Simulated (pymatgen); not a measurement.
# X-ray and neutron powder patterns of CaRh₂B₂

CaRh₂B₂ (space group Fddd, No. 70), a = 5.832 Å, b = 9.240 Å and c = 10.606 Å. Both patterns were computed from this one structure by kinematic theory, for Cu Kα₁ radiation (1.5406 Å) and neutrons of 1.1545 Å (nuclear scattering alone). The axis d doesn’t depend on the wavelength, so lines of the same planes stand at the same place.

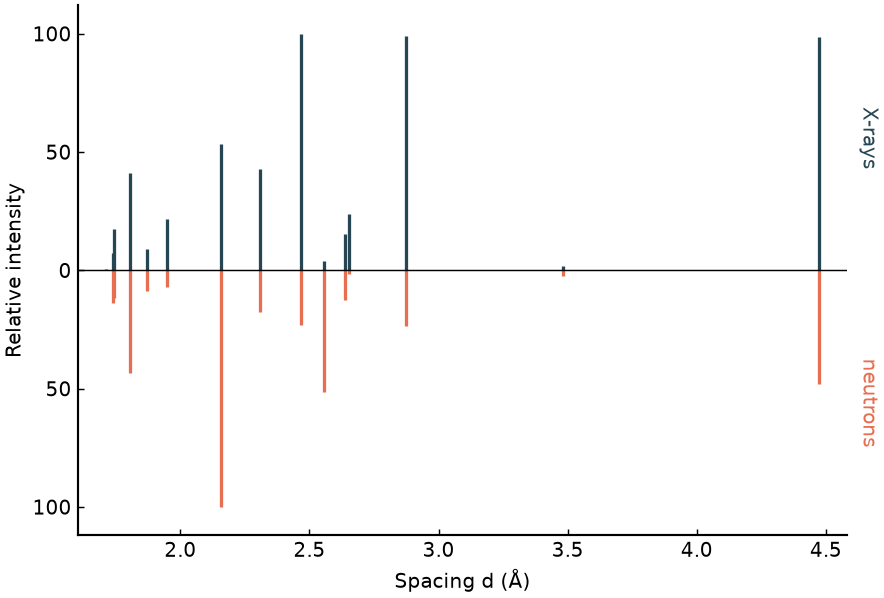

In the range that both cover, (220) (d = 2.466 Å) is the strongest line with X-rays and (133) (d = 2.158 Å) with neutrons. (202) goes from 4 % with X-rays to 51 % with neutrons. (220) goes from 100 % with X-rays to 23 % with neutrons. X-rays scatter from electrons, so Rh with 45 of them outweighs B with 5, and the atoms' scattering falls off towards small d. Neutrons scatter from nuclei, without such a fall-off, and with scattering lengths that have nothing to do with the number of electrons: 5.9 fm for Rh, 4.7 fm for Ca and 5.3 fm for B. Both patterns are scaled to their strongest line in the range shown; lines under about 0.5 % are missing.

What the underlying runs cost (pymatgen, CaB2Rh2), all on 1 thread of Arm Neoverse V1, shared host:

| run | wall time |
| --- | --- |
| X-ray powder pattern | 1.5 s |
| neutron powder pattern | 1.4 s |
